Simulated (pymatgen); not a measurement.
# Which substance is it?

The powder pattern below belongs to one of these crystals of the rock salt type: KI (a = 7.07 Å), LiCl (a = 5.13 Å), CaO (a = 4.81 Å) or NaI (a = 6.47 Å). It was simulated for X-rays of 1.1378 Å. Which one?

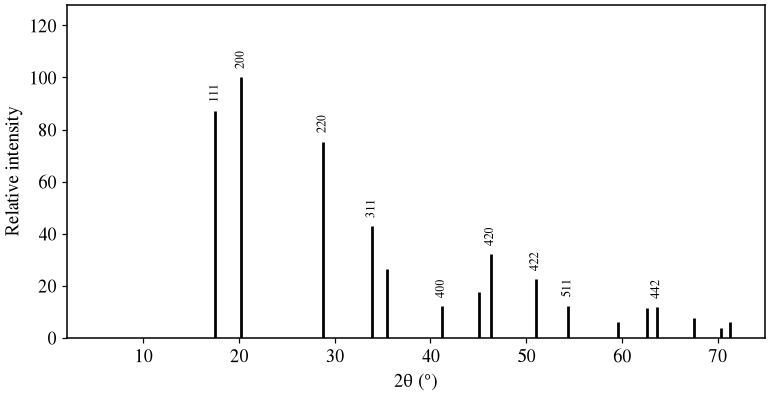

**Answer.** (420) stands at 2θ = 46.29°, so d = 1.1378 / (2 sin 23.145°) = 1.447 Å and a = d√20 = 6.47 Å. That is NaI.

Run time: 2.3 s on 1 thread of Arm Neoverse N1, shared host (pymatgen, X-ray powder pattern, NaI).
